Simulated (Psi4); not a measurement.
# CHCl2F (dichlorofluoromethane): wB97X/def2-SVPD

What is the energy change on altering one bond length of CHCl2F (dichlorofluoromethane) at wB97X/def2-SVPD? 

The calculation is run with Psi4 1.11.

1 further run of the same task is left out (set aside as unsound or not needed).

**What was measured.**

From NIST CCCBDB, for the gas: dipole moment 1.29 D.

The results are compared with them further down.

### Step 1. The molecule

CHCl2F has 5 atoms, charge 0, and is taken as a singlet. As SMILES, `FC(Cl)Cl`. The shape is that of a PBE0-D4/def2-TZVP optimisation.

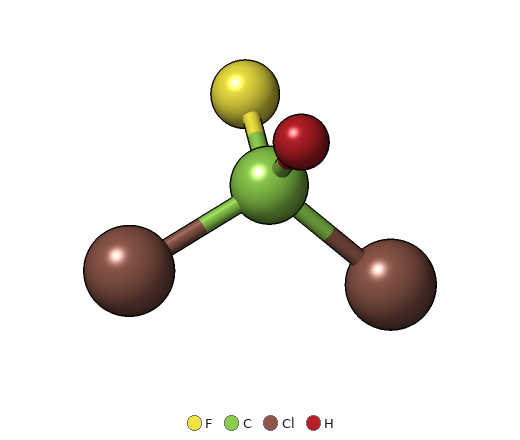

The structure, seen from a chosen angle (fluorine yellow, carbon green, chlorine brown, hydrogen red).

### Step 2. Energy and forces at wB97X/def2-SVPD

Contents of run_ase.py:

```python
import numpy as np
from ase.calculators.psi4 import Psi4
from ase import Atoms

atoms = Atoms(['F', 'C', 'Cl', 'Cl', 'H'], positions=[
    [-0.590600, 0.132500, 1.230400],
    [0.006400, 0.099400, 0.030700],
    [1.459900, -0.886800, 0.126900],
    [-1.120400, -0.525200, -1.167100],
    [0.294600, 1.106400, -0.262500],
])
calc = Psi4(atoms=atoms, method='wb97x', basis='def2-SVPD', memory='1600MB', num_threads=1, charge=0, multiplicity=1, label='chcl2f')
calc.psi4.set_options({'puream': True, 'e_convergence': 1e-09, 'd_convergence': 1e-08, 'scf_type': 'pk', 'dft_radial_points': 99, 'dft_spherical_points': 590})
atoms.calc = calc

forces = atoms.get_forces()
print(f'energy: {atoms.get_potential_energy():.6f} eV')
print('forces / eV A^-1')
print(np.round(forces, 5))
```

The run is started by

```bash
python run_ase.py
```

chcl2f.dat:

```text
[...]
  Running in c1 symmetry.
[...]
  Nuclear repulsion =  211.954260524294256
[...]
  Multiplicity = 1
[...]
  Nalpha       = 25
  Nbeta        = 25
[...]
    Number of basis functions: 105
[...]
   @RKS iter   1: -1058.47431062622036   -3.97146e-02   3.54886e-03 ADIIS/DIIS
[...]
   @RKS iter  11: -1058.53285053127433   -1.09139e-11   5.25882e-09 DIIS
[...]
    Orbital Energies [Eh]
    ---------------------
    Doubly Occupied:
       1A   -101.515720     2A   -101.515664     3A    -24.807030
       4A    -10.488917     5A     -9.585601     6A     -9.585561
       7A     -7.354688     8A     -7.354672     9A     -7.343535
      10A     -7.343529    11A     -7.343334    12A     -7.343315
      13A     -1.386266    14A     -1.053599    15A     -0.984023
      16A     -0.806053    17A     -0.697143    18A     -0.654721
      19A     -0.650208    20A     -0.536702    21A     -0.526771
      22A     -0.472249    23A     -0.448728    24A     -0.444350
      25A     -0.430977
[...]
  @RKS Final Energy: -1058.53285053127433
   => Energetics <=
    Nuclear Repulsion Energy =            211.9542605242942557
    One-Electron Energy =               -1882.4226971484815749
    Two-Electron Energy =                 666.7067708603304936
    DFT Exchange-Correlation Energy =     -54.7711847674175871
    Empirical Dispersion Energy =           0.0000000000000000
    VV10 Nonlocal Energy =                  0.0000000000000000
    Total Energy =                      -1058.5328505312743346
[...]
 Multipole Moments:
 ------------------------------------------------------------------------------------
     Multipole            Electronic (a.u.)      Nuclear  (a.u.)        Total (a.u.)
 ------------------------------------------------------------------------------------
 L = 1.  Multiply by 2.5417464519 to convert [e a0] to [Debye]
 Dipole X            :         -0.3778765            0.5410048            0.1631283
 Dipole Y            :         -0.9562927            1.4021284            0.4458357
 Dipole Z            :          0.4861939           -0.6868901           -0.2006962
 Magnitude           :                                                    0.5154215
[...]
  -Total Gradient:
     Atom            X                  Y                   Z
    ------   -----------------  -----------------  -----------------
       1        0.001385015407     0.000003976516    -0.002758909839
       2       -0.000064296054     0.003885589792     0.001211087095
       3       -0.001664917516     0.001079931367    -0.000628193636
       4        0.001685148944     0.000605439101     0.001050745235
       5       -0.001356701862    -0.005607648079     0.001147545929
[...]
```

Standard output:

```text
energy: -28804.146015 eV
forces / eV A^-1
[[-7.1220e-02 -2.0000e-04  1.4187e-01]
 [ 3.3100e-03 -1.9981e-01 -6.2280e-02]
 [ 8.5610e-02 -5.5530e-02  3.2300e-02]
 [-8.6650e-02 -3.1130e-02 -5.4030e-02]
 [ 6.9760e-02  2.8836e-01 -5.9010e-02]]
```

Run time: 40 s. Hardware: 1 thread of Intel Xeon Platinum 8259CL at 2.50GHz (Skylake/Cascade Lake), shared host; peak memory 0.76 GiB.

### Step 3. The distorted shape at the same level

Contents of input.in:

```
memory 1600 mb

molecule geom {
  0 1
  F
  C 1 2.0107
  Cl 2 1.759121 1 109.44471
  Cl 2 1.759127 3 111.55786 1 -121.26938
  H 2 1.087692 3 108.35119 4 -119.19442
  symmetry c1
  no_reorient
  no_com
}

set {
  basis def2-SVPD
  puream true
  e_convergence 1e-09
  d_convergence 1e-08
  scf_type pk
  dft_radial_points 99
  dft_spherical_points 590
}

e_tot, wfn = gradient("wb97x", return_wfn=True)
oeprop(wfn, "DIPOLE", "MAYER_INDICES", "QUADRUPOLE")
print_variables()
```

The run is started by

```bash
psi4 -i input.in -o input.out -n 1
```

input.out (excerpt; [...] marks lines left out):

```text
[...]
  Running in c1 symmetry.
[...]
  Nuclear repulsion =  193.149100758174086
[...]
  Multiplicity = 1
[...]
  Nalpha       = 25
  Nbeta        = 25
[...]
    Number of basis functions: 105
[...]
   @RKS iter   1: -1058.27474813606113   -4.19526e-01   5.46525e-03 ADIIS/DIIS
[...]
   @RKS iter  13: -1058.42961025857176   -1.47793e-11   2.94514e-09 DIIS
[...]
  @RKS Final Energy: -1058.42961025857176
   => Energetics <=
    Nuclear Repulsion Energy =            193.1491007581740860
    One-Electron Energy =               -1844.7765117885280688
    Two-Electron Energy =                 647.8097087591360150
    DFT Exchange-Correlation Energy =     -54.6119079873539519
    Empirical Dispersion Energy =           0.0000000000000000
    VV10 Nonlocal Energy =                  0.0000000000000000
    Total Energy =                      -1058.4296102585717563
[...]
  -Total Gradient:
     Atom            X                  Y                   Z
    ------   -----------------  -----------------  -----------------
       1        0.000661222429    -0.000362567468    -0.089985673582
       2       -0.030246703235     0.016581821724     0.022198644960
       3        0.000577305637    -0.022128236837     0.023392277458
       4        0.018970690475     0.011415729227     0.023393114037
       5        0.010031361591    -0.005503387698     0.021043484584
[...]
 Multipole Moments:
 ------------------------------------------------------------------------------------
     Multipole            Electronic (a.u.)      Nuclear  (a.u.)        Total (a.u.)
 ------------------------------------------------------------------------------------
 L = 1.  Multiply by 2.5417464519 to convert [e a0] to [Debye]
 Dipole X            :          1.0936184           -1.2574500           -0.1638315
 Dipole Y            :         -0.5994650            0.6892667            0.0898017
 Dipole Z            :          0.3046693            1.2239578            1.5286271
 Magnitude           :                                                    1.5400019
 L = 2.  Multiply by 1.3450342976 to convert [e a0^2] to [Debye ang]
 Quadrupole XX       :       -109.6776643           84.2588669          -25.4187973
 Quadrupole XY       :        -94.5661614           94.6337398            0.0675784
[...]
```

It took 49 s on 1 thread of Intel Xeon Platinum 8259CL at 2.50GHz (Skylake/Cascade Lake), shared host; peak memory 0.75 GiB.

### Step 4. Outcome

Level: wB97X/def2-SVPD.

| quantity | value |
| --- | --- |
| first shape: total energy | -1058.53285 Eh |
| first shape: dipole moment | 1.31 D |
| first shape: HOMO energy | -11.73 eV |
| first shape: LUMO energy | 1.70 eV |
| first shape: HOMO–LUMO gap | 13.42 eV |
| first shape: largest force on an atom | 0.302 eV/Å |
| distorted shape: total energy | -1058.42961 Eh |
| distorted shape: dipole moment | 3.91 D |
| distorted shape: HOMO energy | -12.35 eV |
| distorted shape: LUMO energy | -1.79 eV |
| distorted shape: HOMO–LUMO gap | 10.56 eV |
| distorted shape: largest force on an atom | 4.627 eV/Å |
| energy change with the F1–C2 bond stretched from 1.340 to 2.011 Å | 2.809 eV |

**Reading.** With the F1–C2 bond stretched from 1.340 to 2.011 Å the energy rises by 2.81 eV (65 kcal/mol). The first shape isn't relaxed at this level, so the change isn't measured from a minimum. The largest force (first shape) is 0.30 eV/Å: the shape isn't a stationary point for this species at this level. The measured dipole moment is 1.29 D (NIST CCCBDB); the computed value is 0.02 D (1.6 %) too high.
